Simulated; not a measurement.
Geometry relaxation of Sn7Se16 (part 1 of 3)

Sn7Se16 (defect cell, 23 atoms in the cell), computed with DFT PBE+D3(BJ), scalar-relativistic, plane waves, PAW, no spin polarisation.

The structure derives from an entry of the Crystallography Open Database. It belongs to a series of runs on one base structure; here: Sn vacancy, atoms relaxed. Figures and captions count atoms from 1; the log counts them from 0 in places.

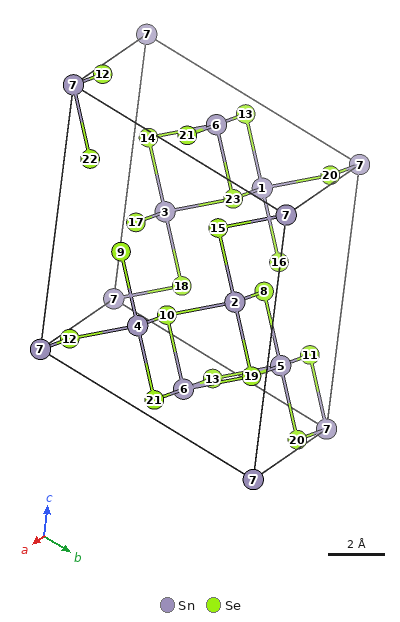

Fig. 1: The starting structure (ball-and-stick view of the cell of the calculation, seen slightly off an axis; atoms are numbered from 1 in the order of the input). Near neighbours in the crystal (not all of them lie inside the picture): Sn has 6 Se at 2.73 Å; Se has 2 Sn at 2.73 Å; Se has 3 Sn at 2.73 Å.

Key numbers

```json
{"quantity": "outcome", "value": "converged"}
{"quantity": "electrons treated", "value": "354"}
{"quantity": "free energy", "value": "−129687.3161 eV"}
{"quantity": "Fermi energy", "value": "7.835 eV"}
{"quantity": "gap on the k-point mesh", "value": "0.10 eV"}
{"quantity": "pressure", "value": "−1.08 GPa"}
{"quantity": "final volume", "value": "613.85 Å³"}
{"quantity": "largest force (length of the vector) at the end", "value": "0.013 eV/Å"}
{"quantity": "hardware", "value": "4 threads of Intel Xeon (Granite Rapids), 64 GiB of memory available, shared host"}
{"quantity": "wall time", "value": "5 min (CPU time 20 min)"}
{"quantity": "peak memory", "value": "4 GiB"}
```

Remarks

The program warns: the SCF threshold is looser than advised for the printed stress.

Input
```yaml
crystal:
  lattice:
    - [-5.7585728929, 3.3247136098, -6.0116311052]
    - [5.7585728929, -3.3247136098, -6.0116311052]
    - [-3.8390485952, -6.6494272197, 6.0116311052]
  atoms:
    - { symbol: Sn, position: [0.125, 0.625, 0.75] }
    - { symbol: Sn, position: [0.75, 0.75, 0.5] }
    - { symbol: Sn, position: [0.25, 0.25, 0.5] }
    - { symbol: Sn, position: [0.875, 0.375, 0.25] }
    - { symbol: Sn, position: [0.375, 0.875, 0.25] }
    - { symbol: Sn, position: [0.5, 0.5, 0.0] }
    - { symbol: Sn, position: [0.0, 0.0, 0.0] }
    - { symbol: Se, position: [0.4507568352, 0.7840901685, 0.5] }
    - { symbol: Se, position: [0.9507568352, 0.2840901685, 0.5] }
    - { symbol: Se, position: [0.5757568352, 0.4090901685, 0.25] }
    - { symbol: Se, position: [0.0757568352, 0.9090901685, 0.25] }
    - { symbol: Se, position: [0.7007568352, 0.0340901685, 0.0] }
    - { symbol: Se, position: [0.2007568352, 0.5340901685, 1.0] }
    - { symbol: Se, position: [0.3257568352, 0.1590901685, 0.75] }
    - { symbol: Se, position: [0.8257568352, 0.6590901685, 0.75] }
    - { symbol: Se, position: [0.0492431648, 0.7159098315, 0.5] }
    - { symbol: Se, position: [0.5492431648, 0.2159098315, 0.5] }
    - { symbol: Se, position: [0.1742431648, 0.3409098315, 0.25] }
    - { symbol: Se, position: [0.6742431648, 0.8409098315, 0.25] }
    - { symbol: Se, position: [0.2992431648, 0.9659098315, 0.0] }
    - { symbol: Se, position: [0.7992431648, 0.4659098315, 0.0] }
    - { symbol: Se, position: [0.9242431648, 0.0909098315, 0.75] }
    - { symbol: Se, position: [0.4242431648, 0.5909098315, 0.75] }
basis:
  ecutwfc: 420
kpoints:
  mp_grid: { grid: [4, 4, 4] }
hamiltonian:
  xc: pbe
  dispersion: d3bj
scf:
  occupations: { method: gaussian, width: 0.05 }
output:
  forces: true
  stress: true
  eigenvalues: true
  write_density: true
  write_potential: true
  elf: true
  volumetric_format: npy
relax:
  adjacent_minimum: "off"
  f_tol: 0.02
  max_steps: 50
```

Launched with:
```bash
dft run input.yaml --threads 4 --pin off --max-ram 9216MiB --backend cpu --events-out ev --progress --plain --runs-dir out
```

The program's output
```
Warning: output.stress: scf.convergence.dr2_threshold = 1e-7 eV (the SCF's general default) is looser than the 2.3e-9 eV advised for a printed stress (1e-10 eV for each atom of the cell: 23). What an SCF threshold leaves in a stress goes as its square root, and in the free energy as the threshold itself, and one threshold admits the most on a small cell: of the crystals measured, under no hybrid functional and no lock of the moments, on runs that ended without the residual-converged pass, on stresses that held no estimate of that error, the worst erred by over 100 MPa in a component at 1e-7 eV an atom and by under 5 at 1e-10. Every solve of this run answers to scf.convergence.dr2_threshold, and the tensor of one is reported: a single SCF on the reported geometry and on this run's grids (its basis.xc_grid and basis.ecutrho_ratio typed), with scf.convergence.dr2_threshold at 2.3e-9 eV or tighter, prints it and tightens no other solve. Else set scf.convergence.dr2_threshold to 2.3e-9 eV or tighter. The threshold is an SCF's pass mark: one that does not reach it within its budget of iterations ends unconverged, or closes short of it on a stop that the run arms, and scf.convergence.dr2_threshold's page says what that costs each kind of run
Engine: dft, x86_64-unknown-linux-gnu
Pseudopotentials: kind: paw
Pseudopotential: Sn, paw, valence charge 14, recommended cutoff 420 eV (normal), Sn.paw
Pseudopotential: Se, paw, valence charge 16, recommended cutoff 420 eV (normal), Se.paw
Functional definition: PBE
  parameter kappa = 0.804
  parameter beta = 0.06672455060314922
  exchange = pbe_x(kappa = kappa, mu = beta*pi^2/3)
  correlation = pbe_c(beta = beta)
Crystal: 23 atoms, lattice volume = 613.847 Å³
Basis set: ecut = 420 eV, 11995 PW (Γ), exchange–correlation on 120×120×144 points (8 copies of the dense FFT grid, shifted against one another)
Bands: 213, of which v1, the nominal top of the filled ones, is band 177 counted from 1 (176 counted from 0)
Symmetry: 4 space group operations
Space group: C2/m (ITA 12), of the structure as read, at distance tolerance 8.5e-5 Å
k-points: 24 of 64
Non-local potential: Sn, projectors of the file, l = 0: 2, l = 1: 2, l = 2: 2, l = 3: 2
Non-local potential: Se, projectors of the file, l = 0: 2, l = 1: 2, l = 2: 3, l = 3: 1
PAW form: soft (Blöchl's): semilocal exchange-correlation on the pseudo side does not see the compensation charge
PAW one-centre angular grid: Sn, 590 points (default); XC on 64 Gauss nodes
PAW one-centre angular grid: Se, 590 points (default); XC on 64 Gauss nodes
Initial density: superposition of atomic densities (neutral atoms: chi_scale 0, normalization atom), corrected by the library's trained network
Initial wavefunctions: pseudopotential atomic-orbital guess
Functional: x = pbe(κ = 0.804, μ = 0.2195149727645171), c = pbe(β = 0.06672455060314922)
SCF iter   1: F=—  HF=-129686.224229 eV  |F-HF|=—  |Δ(HF+E_count)|=         —  Δρ=3.26e-3  dr2=1.68e-1  ethr=1.77e-3  ⟨swp⟩=6.0  Hψ=18758  notcnv=0  defer=116
preconditioner: auto → LDOS  [metal: Δε(μ)=0.008 eV  Ē_g=9.509 eV  σ=0.050 eV  W_gap=0.09  n_scr=162 (ndim 8)  ℏωp=16.7 eV  f_vac=0.049  D(μ)=12.45/eV (n_scr^D=66)  β→1.0]
SCF iter   2: F=—  HF=-129686.201328 eV  |F-HF|=—  |Δ(HF+E_count)|=   2.29e-2  Δρ=1.89e-3  dr2=3.96e-2  ethr=4.75e-5  ⟨swp⟩=2.0  Hψ=7284  notcnv=0  defer=647
SCF iter   3: F=—  HF=-129686.195798 eV  |F-HF|=—  |Δ(HF+E_count)|=   5.53e-3  Δρ=5.33e-4  dr2=5.18e-3  ethr=1.12e-5  ⟨swp⟩=2.0  Hψ=5996  notcnv=0  defer=647
SCF iter   4: F=—  HF=-129686.195285 eV  |F-HF|=—  |Δ(HF+E_count)|=   5.13e-4  Δρ=2.61e-4  dr2=1.57e-3  ethr=1.46e-6  ⟨swp⟩=2.0  Hψ=8470  notcnv=0  defer=647
SCF iter   5: F=—  HF=-129686.194979 eV  |F-HF|=—  |Δ(HF+E_count)|=   3.06e-4  Δρ=1.13e-4  dr2=2.32e-4  ethr=4.45e-7  ⟨swp⟩=2.1  Hψ=6796  notcnv=0  defer=647
SCF iter   6: F=—  HF=-129686.194952 eV  |F-HF|=—  |Δ(HF+E_count)|=   2.66e-5  Δρ=3.75e-5  dr2=2.34e-5  ethr=6.54e-8  ⟨swp⟩=2.0  Hψ=5518  notcnv=0  defer=647
SCF iter   7: F=-129686.194950 eV  HF=-129686.194950 eV  |F-HF|=4.21e-8  |Δ(HF+E_count)|=   2.08e-6  Δρ=9.39e-6  dr2=6.65e-7  ethr=2.82e-9  ⟨swp⟩=16.6  Hψ=50731  notcnv=0
SCF 1 converged in 7 iterations: F = -129686.194950 eV  dr2 = 6.65e-7
  greatest PAW one-centre occupation: 1.000 electrons in one spin orbital (limit 2), on the Se atom at site 18 (counted from 0), in its partial waves of l = 2
relax step   1: F+E_penalty+E_count = -129686.19495027 eV  Δ(F+E_penalty+E_count) = +0.000e0 eV  max|allowed force component| = 4.472e-1 eV/Å  Δτ_max = 0.0000 Å  (7 SCF iters, dr2 threshold 1.00e-5 eV, accepted)
Initial density: handed on by an earlier stage of this run
Initial wavefunctions: those handed on with the density
iter 1 solved again at ethr=1.20e-4 eV; its pass at ethr=3.10e-3 eV (dr2=4.26e-1 eV) is discarded
SCF iter   1: F=—  HF=-129686.548764 eV  |F-HF|=—  |Δ(HF+E_count)|=         —  Δρ=7.62e-3  dr2=4.29e-1  ethr=1.20e-4  ⟨swp⟩=1.0  Hψ=16058  notcnv=0  defer=647
preconditioner: auto → LDOS  [metal: Δε(μ)=0.012 eV  Ē_g=9.472 eV  σ=0.050 eV  W_gap=0.13  n_scr=162 (ndim 8)  ℏωp=16.7 eV  f_vac=0.045  D(μ)=8.42/eV (n_scr^D=42)  β→1.0]
SCF iter   2: F=—  HF=-129686.561703 eV  |F-HF|=—  |Δ(HF+E_count)|=   1.29e-2  Δρ=6.66e-3  dr2=6.43e-1  ethr=1.20e-4  ⟨swp⟩=2.9  Hψ=9041  notcnv=0  defer=647
SCF iter   3: F=—  HF=-129686.451706 eV  |F-HF|=—  |Δ(HF+E_count)|=   1.10e-1  Δρ=8.59e-4  dr2=9.69e-3  ethr=1.20e-4  ⟨swp⟩=2.1  Hψ=7055  notcnv=0  defer=647
SCF iter   4: F=—  HF=-129686.451782 eV  |F-HF|=—  |Δ(HF+E_count)|=   7.65e-5  Δρ=2.96e-4  dr2=1.13e-3  ethr=2.74e-6  ⟨swp⟩=2.0  Hψ=9297  notcnv=0  defer=647
SCF iter   5: F=—  HF=-129686.451515 eV  |F-HF|=—  |Δ(HF+E_count)|=   2.68e-4  Δρ=9.58e-5  dr2=1.01e-4  ethr=3.19e-7  ⟨swp⟩=2.0  Hψ=8715  notcnv=0  defer=647
SCF iter   6: F=—  HF=-129686.451525 eV  |F-HF|=—  |Δ(HF+E_count)|=   1.05e-5  Δρ=3.86e-5  dr2=1.67e-5  ethr=2.84e-8  ⟨swp⟩=2.0  Hψ=6499  notcnv=0  defer=647
SCF iter   7: F=-129686.451524 eV  HF=-129686.451525 eV  |F-HF|=9.78e-7  |Δ(HF+E_count)|=   3.14e-7  Δρ=1.32e-5  dr2=2.22e-6  ethr=3.53e-9  ⟨swp⟩=16.3  Hψ=51484  notcnv=0
SCF 2 converged in 7 iterations: F = -129686.451524 eV  dr2 = 2.22e-6
[... from here on the iterations of each SCF are left out, up to the last one ...]
relax step   2: F+E_penalty+E_count = -129686.45152407 eV  Δ(F+E_penalty+E_count) = -2.566e-1 eV  max|allowed force component| = 4.338e-1 eV/Å  Δτ_max = 0.1950 Å  (7 SCF iters, dr2 threshold 1.25e-5 eV, accepted)
preconditioner: auto → LDOS  [metal: Δε(μ)=0.037 eV  Ē_g=15.303 eV  σ=0.050 eV  W_gap=0.39  n_scr=162 (ndim 8)  ℏωp=20.9 eV  f_vac=0.052  D(μ)=5.13/eV (n_scr^D=14)  β→1.0]
SCF 3 converged in 6 iterations: F = -129686.722577 eV  dr2 = 1.03e-5
relax step   3: F+E_penalty+E_count = -129686.72257665 eV  Δ(F+E_penalty+E_count) = -2.711e-1 eV  max|allowed force component| = 8.443e-1 eV/Å  Δτ_max = 0.1931 Å  (6 SCF iters, dr2 threshold 1.18e-5 eV, accepted)
preconditioner: auto → LDOS  [insulator: Δε(μ)=0.066 eV  Ē_g=15.331 eV  σ=0.050 eV  W_gap=0.63  n_scr=162 (ndim 8)  ℏωp=20.9 eV  f_vac=0.060  D(μ)=3.41/eV (n_scr^D=12)  ε∞_Penn≈2.9  β→1.0]
SCF 4 converged in 6 iterations: F = -129687.033521 eV  dr2 = 3.52e-5
relax step   4: F+E_penalty+E_count = -129687.03352078 eV  Δ(F+E_penalty+E_count) = -3.109e-1 eV  max|allowed force component| = 5.968e-1 eV/Å  Δτ_max = 0.1937 Å  (6 SCF iters, dr2 threshold 1.00e-4 eV, accepted)
preconditioner: auto → LDOS  [metal: Δε(μ)=0.026 eV  Ē_g=9.519 eV  σ=0.050 eV  W_gap=0.28  n_scr=162 (ndim 8)  ℏωp=16.7 eV  f_vac=0.064  D(μ)=4.34/eV (n_scr^D=14)  β→1.0]
SCF 5 converged in 6 iterations: F = -129687.207818 eV  dr2 = 5.83e-5
relax step   5: F+E_penalty+E_count = -129687.20781830 eV  Δ(F+E_penalty+E_count) = -1.743e-1 eV  max|allowed force component| = 2.789e-1 eV/Å  Δτ_max = 0.2000 Å  (6 SCF iters, dr2 threshold 1.00e-4 eV, accepted)
preconditioner: auto → Resta (q_TF=auto, 2.489 Å⁻¹)  ε∞=2.8  [insulator: Δε(μ)=0.093 eV  Ē_g=15.349 eV  σ=0.050 eV  W_gap=0.81  n_scr=162 (ndim 8)  ℏωp=20.9 eV  f_vac=0.067  D(μ)=0.99/eV (n_scr^D=0)  ε∞_Penn≈2.8]
SCF 6 converged in 6 iterations: F = -129687.230378 eV  dr2 = 1.20e-5
relax step   6: F+E_penalty+E_count = -129687.23037839 eV  Δ(F+E_penalty+E_count) = -2.256e-2 eV  max|allowed force component| = 8.188e-1 eV/Å  Δτ_max = 0.1064 Å  (6 SCF iters, dr2 threshold 1.70e-5 eV, accepted)
preconditioner: auto → Resta (q_TF=auto, 2.489 Å⁻¹)  ε∞=2.9  [insulator: Δε(μ)=0.089 eV  Ē_g=15.339 eV  σ=0.050 eV  W_gap=0.78  n_scr=162 (ndim 8)  ℏωp=20.9 eV  f_vac=0.067  D(μ)=1.48/eV (n_scr^D=0)  ε∞_Penn≈2.9]
SCF 7 converged in 5 iterations: F = -129687.311875 eV  dr2 = 3.42e-5
relax step   7: F+E_penalty+E_count = -129687.31187469 eV  Δ(F+E_penalty+E_count) = -8.150e-2 eV  max|allowed force component| = 7.092e-2 eV/Å  Δτ_max = 0.0638 Å  (5 SCF iters, dr2 threshold 1.00e-4 eV, accepted)
preconditioner: auto → Resta (q_TF=auto, 2.489 Å⁻¹)  ε∞=2.9  [insulator: Δε(μ)=0.102 eV  Ē_g=15.337 eV  σ=0.050 eV  W_gap=0.84  n_scr=162 (ndim 8)  ℏωp=20.9 eV  f_vac=0.068  D(μ)=1.04/eV (n_scr^D=0)  ε∞_Penn≈2.9]
SCF 8 converged in 7 iterations: F = -129687.315622 eV  dr2 = 6.81e-8
relax step   8: F+E_penalty+E_count = -129687.31562211 eV  Δ(F+E_penalty+E_count) = -3.747e-3 eV  max|allowed force component| = 2.526e-2 eV/Å  Δτ_max = 0.0210 Å  (7 SCF iters, accepted)
SCF iter   1: F=—  HF=-129687.316195 eV  |F-HF|=—  |Δ(HF+E_count)|=         —  Δρ=4.35e-4  dr2=1.14e-3  ethr=3.51e-6  ⟨swp⟩=2.0  Hψ=8394  notcnv=0  defer=647
preconditioner: auto → Resta (q_TF=auto, 2.489 Å⁻¹)  ε∞=2.9  [insulator: Δε(μ)=0.104 eV  Ē_g=15.336 eV  σ=0.050 eV  W_gap=0.84  n_scr=162 (ndim 8)  ℏωp=20.9 eV  f_vac=0.068  D(μ)=1.01/eV (n_scr^D=0)  ε∞_Penn≈2.9]
SCF iter   2: F=—  HF=-129687.315908 eV  |F-HF|=—  |Δ(HF+E_count)|=   2.88e-4  Δρ=1.73e-4  dr2=1.54e-4  ethr=3.22e-7  ⟨swp⟩=2.0  Hψ=8182  notcnv=0  defer=647
SCF iter   3: F=—  HF=-129687.315887 eV  |F-HF|=—  |Δ(HF+E_count)|=   2.11e-5  Δρ=8.32e-5  dr2=3.93e-5  ethr=4.34e-8  ⟨swp⟩=2.0  Hψ=6699  notcnv=0  defer=647
SCF iter   4: F=—  HF=-129687.316097 eV  |F-HF|=—  |Δ(HF+E_count)|=   2.10e-4  Δρ=2.54e-5  dr2=4.58e-6  ethr=1.11e-8  ⟨swp⟩=2.0  Hψ=8233  notcnv=0  defer=647
SCF iter   5: F=—  HF=-129687.316098 eV  |F-HF|=—  |Δ(HF+E_count)|=   9.65e-7  Δρ=8.11e-6  dr2=7.68e-7  ethr=1.29e-9  ⟨swp⟩=2.0  Hψ=8473  notcnv=0  defer=647
SCF iter   6: F=—  HF=-129687.316098 eV  |F-HF|=—  |Δ(HF+E_count)|=   1.71e-8  Δρ=3.52e-6  dr2=1.43e-7  ethr=2.17e-10  ⟨swp⟩=2.0  Hψ=8473  notcnv=0  defer=647
SCF iter   7: F=-129687.316098 eV  HF=-129687.316098 eV  |F-HF|=7.52e-9  |Δ(HF+E_count)|=  6.26e-10  Δρ=1.20e-6  dr2=9.89e-9  ethr=2.82e-11  ⟨swp⟩=14.0  Hψ=35421  notcnv=0
SCF 9 converged in 7 iterations: F = -129687.316098 eV  dr2 = 9.89e-9
relax step   9: F+E_penalty+E_count = -129687.31609767 eV  Δ(F+E_penalty+E_count) = -4.756e-4 eV  max|allowed force component| = 1.305e-2 eV/Å  Δτ_max = 0.0100 Å  (7 SCF iters, accepted)
```

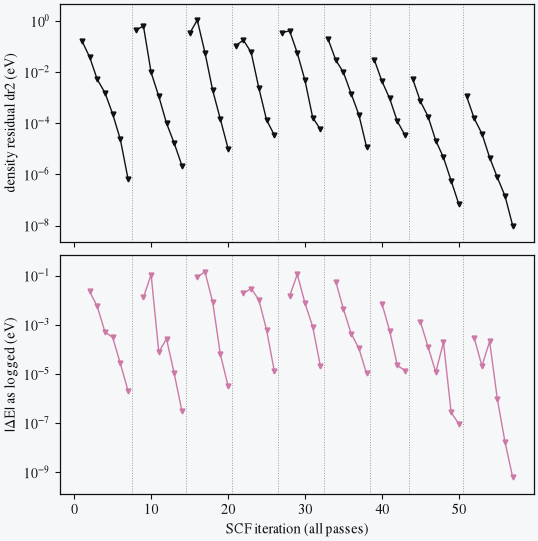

Fig. 2: Convergence of the self-consistent field: density residual dr2 and size of the energy change against the SCF iteration. The dotted lines part the SCF passes of the relaxation: geometry steps, rejected trials and re-solves on a re-selected basis. The 9 passes take 5 to 7 iterations each, 57 in all.

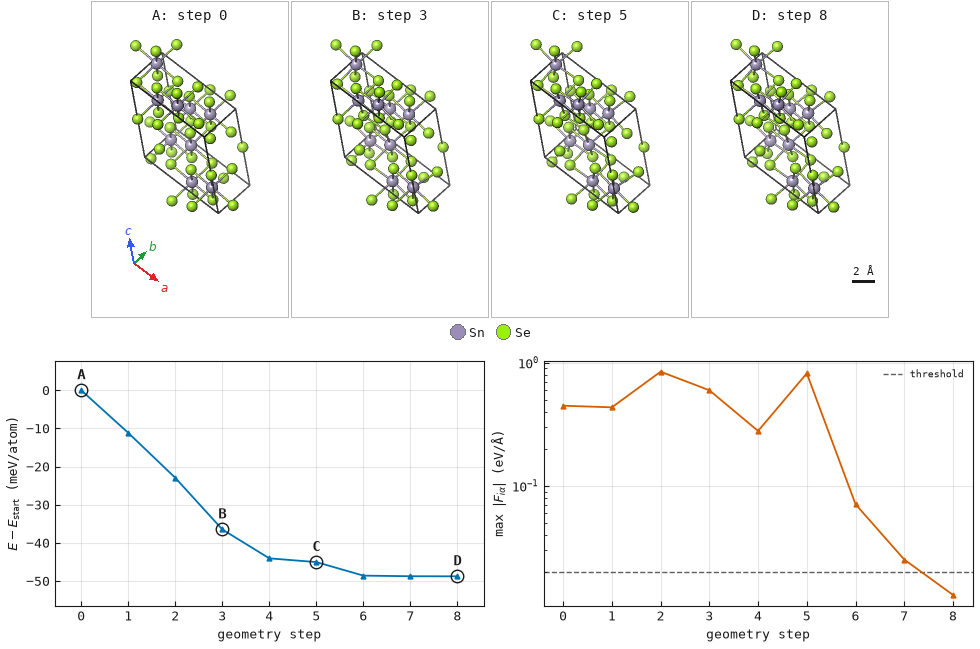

Fig. 3: Frames of the relaxation (ball-and-stick view of the cell of the calculation (origin shifted), with bonded neighbours outside it, seen slightly off an axis) above the curves, on which the letters mark them (the first geometry is step 0 here and step 1 in the log).
